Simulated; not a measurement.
# AlSiH (triplet): wave-function methods side by side at distance Al2–H3 = 1.416 Å, 6-31G, part 2 of 2

Gaussian basis; 6-31G, core rule «outside noble gas», up to 10 orbitals frozen. Earlier steps stand in the parts before.

### Step 12. CASSCF and MRCISD+Q, 4 electrons in 4 orbitals

Contents of in.yaml:

```yaml
crystal:
  periodic: [false, false, false]
  atoms:
    - {symbol: Si, position_ang: [0.000000, 0.000000, 2.027645]}
    - {symbol: Al, position_ang: [0.000000, 0.000000, -0.305822]}
    - {symbol: H, position_ang: [0.000000, 0.000000, -1.721822]}
basis:
  gaussian: {orbitals: 6-31G}
magnetization: {spin_polarized: false, initial_magnetization: 2}
correlation: {method: fic_mrcisd_q, electrons: outside_noble_gas, active_space: {window: {electrons: 4, orbitals: 4}}}
```

Run with:

```bash
> dft run in.yaml --threads 1 --pin off --events-out ev --progress --plain --max-ram 2393MiB
```

The program printed:

```text
Functional definition: HF
  name "HF"
  cite "Fock, Z. Phys. 61, 126 (1930) doi:10.1007/BF01340294"
  parent pbe
  exchange = exact_x
  correlation = 0
310 factors; integrals over basis functions are off by at most 1.2e-4 eV
mean field evaluation 1: about -14456.3637 eV, gradient 6.8e0 eV
mean field evaluation 2: about -14456.3669 eV, gradient 6.8e0 eV
mean field evaluation 4: about -14456.6884 eV, gradient 9.9e-1 eV
mean field evaluation 8: about -14456.6951 eV, gradient 4.2e-4 eV
mean field evaluation 16: about -14456.4699 eV, gradient 1.7e0 eV
mean field -14456.69511661 eV, -531.2737464355 hartree, gradient 1.7e-6 eV, S^2 2.000000; 2 other end points of the search recorded, 0 dependent functions left out
reference -14456.69511661 eV, -531.2737464355 hartree; 15, 13 occupied and 13, 15 virtual orbitals, 310 factors
state -14457.07937404 eV, -531.2878676355 hartree
contracted CI cycle   1: correlation 0.00000000 eV, 0.0000000000 hartree, residual 6.96e0 eV
contracted CI cycle   2: correlation -1.66507113 eV, -0.0611902353 hartree, residual 1.58e0 eV
contracted CI cycle   3: correlation -1.76996478 eV, -0.0650450059 hartree, residual 8.11e-1 eV
contracted CI cycle   4: correlation -1.79102562 eV, -0.0658189777 hartree, residual 3.50e-1 eV
contracted CI cycle   5: correlation -1.79519716 eV, -0.0659722787 hartree, residual 1.38e-1 eV
contracted CI cycle   6: correlation -1.79580885 eV, -0.0659947579 hartree, residual 6.03e-2 eV
contracted CI cycle   7: correlation -1.79592161 eV, -0.0659989018 hartree, residual 2.96e-2 eV
contracted CI cycle   8: correlation -1.79594479 eV, -0.0659997536 hartree, residual 1.38e-2 eV
contracted CI cycle   9: correlation -1.79595019 eV, -0.0659999522 hartree, residual 6.22e-3 eV
contracted CI cycle  10: correlation -1.79595142 eV, -0.0659999975 hartree, residual 2.72e-3 eV
contracted CI cycle  11: correlation -1.79595167 eV, -0.0660000066 hartree, residual 1.29e-3 eV
contracted CI cycle  12: correlation -1.79595172 eV, -0.0660000083 hartree, residual 5.97e-4 eV
state -14457.07937404 eV, -531.2878676355 hartree; corrected -14459.03088378 eV, -531.3595842959 hartree
state -14456.93830289 eV, -531.2826833664 hartree
contracted CI cycle   1: correlation 0.00000000 eV, 0.0000000000 hartree, residual 7.67e0 eV
contracted CI cycle   2: correlation -1.78506094 eV, -0.0655997795 hartree, residual 1.69e0 eV
contracted CI cycle   3: correlation -1.90505908 eV, -0.0700096299 hartree, residual 5.91e-1 eV
contracted CI cycle   4: correlation -1.91930074 eV, -0.0705330011 hartree, residual 1.98e-1 eV
contracted CI cycle   5: correlation -1.92090098 eV, -0.0705918090 hartree, residual 7.13e-2 eV
contracted CI cycle   6: correlation -1.92108128 eV, -0.0705984350 hartree, residual 2.49e-2 eV
contracted CI cycle   7: correlation -1.92110529 eV, -0.0705993171 hartree, residual 8.85e-3 eV
contracted CI cycle   8: correlation -1.92110825 eV, -0.0705994260 hartree, residual 2.97e-3 eV
contracted CI cycle   9: correlation -1.92110857 eV, -0.0705994379 hartree, residual 9.71e-4 eV
state -14456.93830289 eV, -531.2826833664 hartree; corrected -14459.02834880 eV, -531.3594911372 hartree
state -14457.07937404 eV, -531.2878676355 hartree; corrected -14459.03088378 eV, -531.3595842959 hartree
state -14456.83976783 eV, -531.2790622699 hartree
contracted CI cycle   1: correlation 0.00000000 eV, 0.0000000000 hartree, residual 7.92e0 eV
contracted CI cycle   2: correlation -1.85577919 eV, -0.0681986273 hartree, residual 1.80e0 eV
contracted CI cycle   3: correlation -1.99153766 eV, -0.0731876589 hartree, residual 5.96e-1 eV
contracted CI cycle   4: correlation -2.00572580 eV, -0.0737090637 hartree, residual 1.90e-1 eV
contracted CI cycle   5: correlation -2.00719979 eV, -0.0737632318 hartree, residual 6.99e-2 eV
contracted CI cycle   6: correlation -2.00737915 eV, -0.0737698231 hartree, residual 2.29e-2 eV
contracted CI cycle   7: correlation -2.00739940 eV, -0.0737705672 hartree, residual 8.31e-3 eV
contracted CI cycle   8: correlation -2.00740190 eV, -0.0737706591 hartree, residual 3.25e-3 eV
contracted CI cycle   9: correlation -2.00740223 eV, -0.0737706714 hartree, residual 1.20e-3 eV
contracted CI cycle  10: correlation -2.00740228 eV, -0.0737706731 hartree, residual 4.48e-4 eV
state -14456.83976783 eV, -531.2790622699 hartree; corrected -14459.02408229 eV, -531.3593343456 hartree
state -14457.07937404 eV, -531.2878676355 hartree; corrected -14459.03088378 eV, -531.3595842959 hartree
2 active orbitals were swapped for others, from the solution at -14456.93829210 eV, -531.2826829698 hartree to that at -14457.07937297 eV, -531.2878675962 hartree; typed "places" are swapped only where nearly empty or full, and so, without "given_window_search", are "orbital_numbers", "shells" and a window whose orbitals a file names under [Active]
Total energy: -14459.03088378 eV, -531.3595842959 hartree
```

Wall time 1.4 s (1 thread of Arm Neoverse V1, shared host).

From the report: 10 determinants; active occupations 1.98, 1.00, 1.00, 0.02.

### Step 13. CASSCF and NEVPT2, 4 electrons in 4 orbitals

Edit in.yaml of step 12 so:

```diff
@@ -9,2 +9,2 @@
 magnetization: {spin_polarized: false, initial_magnetization: 2}
-correlation: {method: fic_mrcisd_q, electrons: outside_noble_gas, active_space: {window: {electrons: 4, orbitals: 4}}}
+correlation: {method: sc_nevpt2, electrons: outside_noble_gas, active_space: {window: {electrons: 4, orbitals: 4}}}
```

Same command.

The program printed (excerpt; [...] marks lines left out):

```text
Functional definition: HF
  name "HF"
  cite "Fock, Z. Phys. 61, 126 (1930) doi:10.1007/BF01340294"
  parent pbe
[...]
310 factors; integrals over basis functions are off by at most 1.2e-4 eV
[...]
mean field -14456.69511661 eV, -531.2737464355 hartree, gradient 1.7e-6 eV, S^2 2.000000; 2 other end points of the search recorded, 0 dependent functions left out
reference -14456.69511661 eV, -531.2737464355 hartree; 15, 13 occupied and 13, 15 virtual orbitals, 310 factors
state -14457.07937404 eV, -531.2878676355 hartree
state -14457.07937404 eV, -531.2878676355 hartree; corrected -14458.32244772 eV, -531.3335497508 hartree
state -14456.93830289 eV, -531.2826833664 hartree
state -14456.93830289 eV, -531.2826833664 hartree; corrected -14458.38061946 eV, -531.3356875227 hartree
state -14456.93830289 eV, -531.2826833664 hartree; corrected -14458.38061946 eV, -531.3356875227 hartree
state -14456.83976783 eV, -531.2790622699 hartree
state -14456.83976783 eV, -531.2790622699 hartree; corrected -14458.36250844 eV, -531.3350219549 hartree
state -14456.93830289 eV, -531.2826833664 hartree; corrected -14458.38061946 eV, -531.3356875227 hartree
WARN: the results are in doubt because another end's mean lies 0.141 eV lower, and its corrected mean 0.058 eV higher
Total energy: -14458.38061946 eV, -531.3356875227 hartree
In doubt: another end's mean lies 0.141 eV lower, and its corrected mean 0.058 eV higher
```

It took 0.78 s on 1 thread of Arm Neoverse V1, shared host.

From the report: 10 determinants; active occupations 1.97, 1.00, 1.00, 0.03. The program marks this result as in doubt; its last lines say why.

### Step 14. CASSCF and MRCISD+Q, 8 electrons in 9 orbitals

Edit in.yaml of step 13 so:

```diff
@@ -9,2 +9,2 @@
 magnetization: {spin_polarized: false, initial_magnetization: 2}
-correlation: {method: sc_nevpt2, electrons: outside_noble_gas, active_space: {window: {electrons: 4, orbitals: 4}}}
+correlation: {method: fic_mrcisd_q, electrons: outside_noble_gas, active_space: {window: {electrons: 8, orbitals: 9}, shells: [{species: Al, l: s, shell: 3}, {species: Al, l: p, shell: 3}, {species: H, l: s, shell: 1}, {species: Si, l: s, shell: 3}, {species: Si, l: p, shell: 3}]}}
```

The command is unchanged.

The program printed (excerpt; [...] marks lines left out):

```text
Functional definition: HF
  name "HF"
  cite "Fock, Z. Phys. 61, 126 (1930) doi:10.1007/BF01340294"
  parent pbe
[...]
540 factors; integrals over basis functions are off by at most 2.2e-7 eV
[...]
mean field -14456.69522839 eV, -531.2737505433 hartree, gradient 1.9e-6 eV, S^2 2.000000; 2 other end points of the search recorded, 0 dependent functions left out
reference -14456.69522839 eV, -531.2737505433 hartree; 15, 13 occupied and 13, 15 virtual orbitals, 540 factors
state -14458.35110339 eV, -531.3346028272 hartree
contracted CI cycle   1: correlation 0.00000000 eV, 0.0000000000 hartree, residual 4.60e0 eV
contracted CI cycle   2: correlation -0.62866885 eV, -0.0231031540 hartree, residual 1.06e0 eV
contracted CI cycle   3: correlation -0.66009465 eV, -0.0242580310 hartree, residual 2.53e-1 eV
contracted CI cycle   4: correlation -0.66181018 eV, -0.0243210755 hartree, residual 7.80e-2 eV
contracted CI cycle   5: correlation -0.66193117 eV, -0.0243255220 hartree, residual 2.07e-2 eV
contracted CI cycle   6: correlation -0.66194115 eV, -0.0243258885 hartree, residual 5.66e-3 eV
contracted CI cycle   7: correlation -0.66194191 eV, -0.0243259165 hartree, residual 1.59e-3 eV
contracted CI cycle   8: correlation -0.66194197 eV, -0.0243259185 hartree, residual 4.63e-4 eV
state -14458.35110339 eV, -531.3346028272 hartree; corrected -14459.02885284 eV, -531.3595096600 hartree
Total energy: -14459.02885284 eV, -531.3595096600 hartree
Checks for a lower state left out: starts, orbital_swaps
```

Wall time 5.5 s (1 thread of Arm Neoverse V1, shared host); peak memory 0.32 GiB.

From the report: 3,880 determinants; active occupations 1.98, 1.97, 1.94, 0.98, 0.98, 0.06, 0.04, 0.04, 0.01.

### Step 15. CASSCF and NEVPT2, 8 electrons in 9 orbitals

Contents of in.yaml:

```yaml
crystal:
  periodic: [false, false, false]
  atoms:
    - {symbol: Si, position_ang: [0.000000, 0.000000, 2.027645]}
    - {symbol: Al, position_ang: [0.000000, 0.000000, -0.305822]}
    - {symbol: H, position_ang: [0.000000, 0.000000, -1.721822]}
basis:
  gaussian: {orbitals: 6-31G}
magnetization: {spin_polarized: false, initial_magnetization: 2}
correlation: {method: sc_nevpt2, electrons: outside_noble_gas, active_space: {window: {electrons: 8, orbitals: 9}, shells: [{species: Al, l: s, shell: 3}, {species: Al, l: p, shell: 3}, {species: H, l: s, shell: 1}, {species: Si, l: s, shell: 3}, {species: Si, l: p, shell: 3}]}}
```

Same command.

The program printed:

```text
Functional definition: HF
  name "HF"
  cite "Fock, Z. Phys. 61, 126 (1930) doi:10.1007/BF01340294"
  parent pbe
  exchange = exact_x
  correlation = 0
540 factors; integrals over basis functions are off by at most 2.2e-7 eV
mean field evaluation 1: about -14456.3632 eV, gradient 6.8e0 eV
mean field evaluation 2: about -14456.3669 eV, gradient 6.8e0 eV
mean field evaluation 4: about -14456.6886 eV, gradient 9.9e-1 eV
mean field evaluation 8: about -14456.6952 eV, gradient 4.4e-4 eV
mean field evaluation 16: about -14456.4727 eV, gradient 1.6e0 eV
mean field -14456.69522839 eV, -531.2737505433 hartree, gradient 1.9e-6 eV, S^2 2.000000; 2 other end points of the search recorded, 0 dependent functions left out
reference -14456.69522839 eV, -531.2737505433 hartree; 15, 13 occupied and 13, 15 virtual orbitals, 540 factors
state -14458.35110339 eV, -531.3346028272 hartree
state -14458.35110339 eV, -531.3346028272 hartree; corrected -14458.81764117 eV, -531.3517477744 hartree
Total energy: -14458.81764117 eV, -531.3517477744 hartree
Checks for a lower state left out: starts, orbital_swaps
```

It took 3 s on 1 thread of Arm Neoverse V1, shared host.

From the report: 3,880 determinants; active occupations 1.98, 1.97, 1.94, 0.98, 0.98, 0.06, 0.04, 0.04, 0.01.

### Step 16. Full CI

Contents of in.yaml:

```yaml
crystal:
  periodic: [false, false, false]
  atoms:
    - {symbol: Si, position_ang: [0.000000, 0.000000, 2.027645]}
    - {symbol: Al, position_ang: [0.000000, 0.000000, -0.305822]}
    - {symbol: H, position_ang: [0.000000, 0.000000, -1.721822]}
basis:
  gaussian: {orbitals: 6-31G}
magnetization: {spin_polarized: false, initial_magnetization: 2}
correlation: {method: fci, electrons: outside_noble_gas}
```

Launched as before.

The program printed:

```text
Functional definition: HF
  name "HF"
  cite "Fock, Z. Phys. 61, 126 (1930) doi:10.1007/BF01340294"
  parent pbe
  exchange = exact_x
  correlation = 0
540 factors; integrals over basis functions are off by at most 2.2e-7 eV
mean field evaluation 1: about -14456.3632 eV, gradient 6.8e0 eV
mean field evaluation 2: about -14456.3669 eV, gradient 6.8e0 eV
mean field evaluation 4: about -14456.6886 eV, gradient 9.9e-1 eV
mean field evaluation 8: about -14456.6952 eV, gradient 4.4e-4 eV
mean field evaluation 16: about -14456.4727 eV, gradient 1.6e0 eV
mean field -14456.69522839 eV, -531.2737505433 hartree, gradient 1.9e-6 eV, S^2 2.000000; 2 other end points of the search recorded, 0 dependent functions left out
mean field evaluation 32: about -14456.7334 eV, gradient 3.7e-1 eV
10 core orbitals not correlated: weight in the atoms' cores, before any rotation towards them, 1.000 or more for the frozen orbitals, at most 0.000 for the correlated occupied ones
reference -14456.69522839 eV, -531.2737505433 hartree; 5, 3 occupied and 13, 15 virtual orbitals, 540 factors
state -14459.03267653 eV, -531.3596501779 hartree
Total energy: -14459.03267653 eV, -531.3596501779 hartree
```

It took 18 s on 1 thread of Arm Neoverse V1, shared host; peak memory 0.27 GiB.

From the report: 2,340,352 determinants, symmetry A2.

### Step 17. Natural occupations

Natural occupations of the FCI state about the gap (report; correlated orbitals 1 to 10): 1.966, 1.963, 1.921, 0.977, 0.977, 0.061, 0.043, 0.043, 0.016, 0.009. The count of effectively unpaired electrons, Σ n²(2 − n)², is 2.06; a single determinant of this spin has 2.

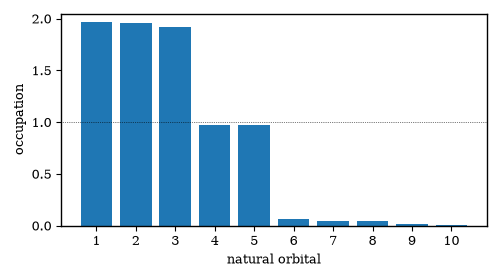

Natural occupations of the FCI state.

### Step 18. Misses and costs

The yardstick is full CI for this spin, exact in this basis with these frozen cores. Rows without a time come out of other runs: HF, MP2 and CCSD of CCSD(T), CCSDT of CCSDT(Q), CASSCF and MRCISD of the multireference runs.

Differences are taken before rounding.

| method | energy from the lowest RHF (meV) | from FCI (meV) | time |
| --- | --- | --- | --- |
| RHF | 0.0 | +2337.6 |  |
| UHF | -44.8 | +2292.8 |  |
| RMP2 | -1662.1 | +675.5 |  |
| UMP2 | -1665.4 | +672.1 |  |
| CISD | -2138.5 | +199.1 | 0.69 s |
| RCCSD | -2234.8 | +102.7 |  |
| UCCSD | -2235.5 | +102.0 |  |
| RCCSD(T) | -2303.7 | +33.9 | 0.78 s |
| UCCSD(T) | -2303.9 | +33.7 | 1.2 s |
| BCCD(T) | -2299.3 | +38.3 | 0.99 s |
| RCCSDT | -2331.0 | +6.6 |  |
| UCCSDT | -2331.0 | +6.5 |  |
| CISDTQ | -2332.2 | +5.4 | 4.1 s |
| RCCSDT(Q) | -2336.1 | +1.5 | 2.9 s |
| UCCSDT(Q) | -2336.8 | +0.8 | 3.2 s |
| RCCSDTQ | -2337.2 | +0.4 | 21 s |
| UCCSDTQ | -2337.2 | +0.3 | 21 s |
| CASSCF pair | -384.3 | +1953.3 |  |
| MRCISD pair | -2180.2 | +157.4 |  |
| MRCISD+Q pair | -2335.8 | +1.8 | 1.4 s |
| CASSCF valence | -1656.0 | +681.6 |  |
| NEVPT2 valence | -2122.5 | +215.0 | 3 s |
| MRCISD valence | -2317.9 | +19.6 |  |
| MRCISD+Q valence | -2333.7 | +3.8 | 5.5 s |
| FCI | -2337.6 | 0 | 18 s |

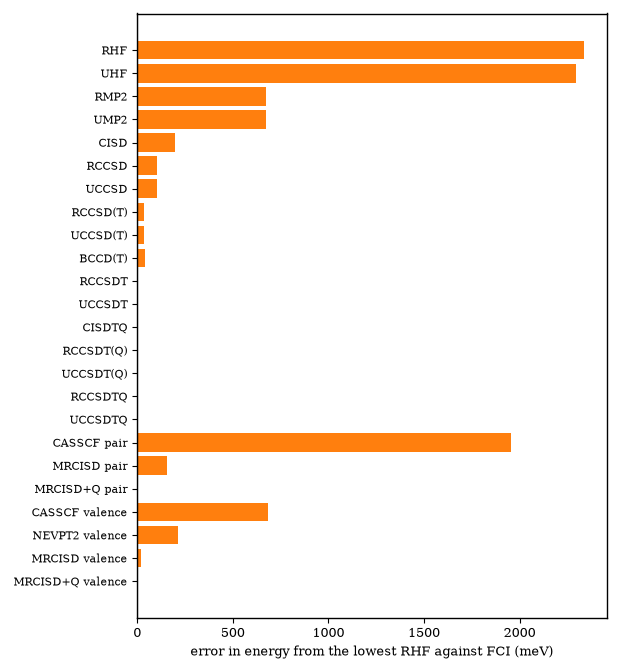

Deviations from FCI, method by method.

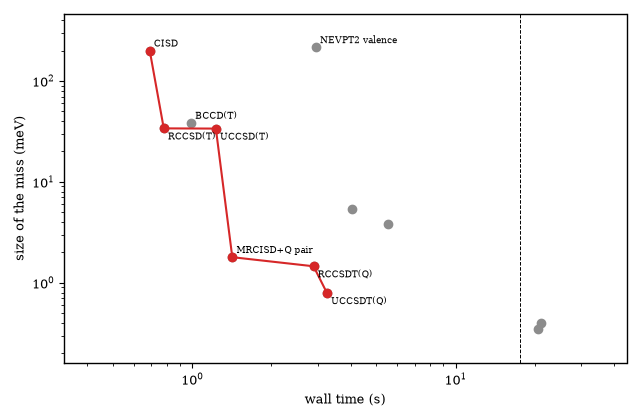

Accuracy for the time spent; red marks the levels that beat every quicker one drawn (of those quicker than the yardstick), and the dashed line is the time of FCI. Only those levels and the largest misses are named. Times are from a shared host.

Not comparable, so not listed: CASSCF and NEVPT2, 4 electrons in 4 orbitals (they don't share determinant, frozen orbitals or solution with the rows shown, or repeat one).

### Step 19. What came out

The summary covers parts 1 to 2.

| quantity | value |
| --- | --- |
| FCI below the RHF energy | -2.3376 eV |
| RMP2 from FCI | +675.5 meV |
| UMP2 from FCI | +672.1 meV |
| RCCSD from FCI | +102.7 meV |
| RCCSD(T) from FCI | +33.9 meV |
| UCCSD(T) from FCI | +33.7 meV |
| RCCSDT(Q) from FCI | +1.5 meV |
| UCCSDT(Q) from FCI | +0.8 meV |
| MRCISD+Q pair from FCI | +1.8 meV |
| NEVPT2 valence from FCI | +215.0 meV |
| MRCISD+Q valence from FCI | +3.8 meV |
| levels within 1 kcal/mol (43 meV) | RCCSD(T), UCCSD(T), BCCD(T), RCCSDT, UCCSDT, CISDTQ, RCCSDT(Q), UCCSDT(Q), RCCSDTQ, UCCSDTQ, MRCISD+Q pair, MRCISD valence, MRCISD+Q valence |
| T1 diagnostic | 0.033 |
| effectively unpaired electrons | 2.06 |

**Reading.** RCCSD(T) lands +33.9 meV from the yardstick (1.4 % of the correlation energy). One determinant dominates. Of the multireference levels listed MRCISD+Q pair comes nearest in total energy (+1.8 meV), which doesn't show that its space is the better one. These misses are within one basis, not against nature; the frozen cores of restricted and unrestricted runs differ, which can shift their rows.

UCCSDT(Q) reaches 0.8 meV from the reference in 3.2 s, where FCI took 18 s; the quickest level in the cost chart, CISD, takes 0.69 s and misses by 199.1 meV.
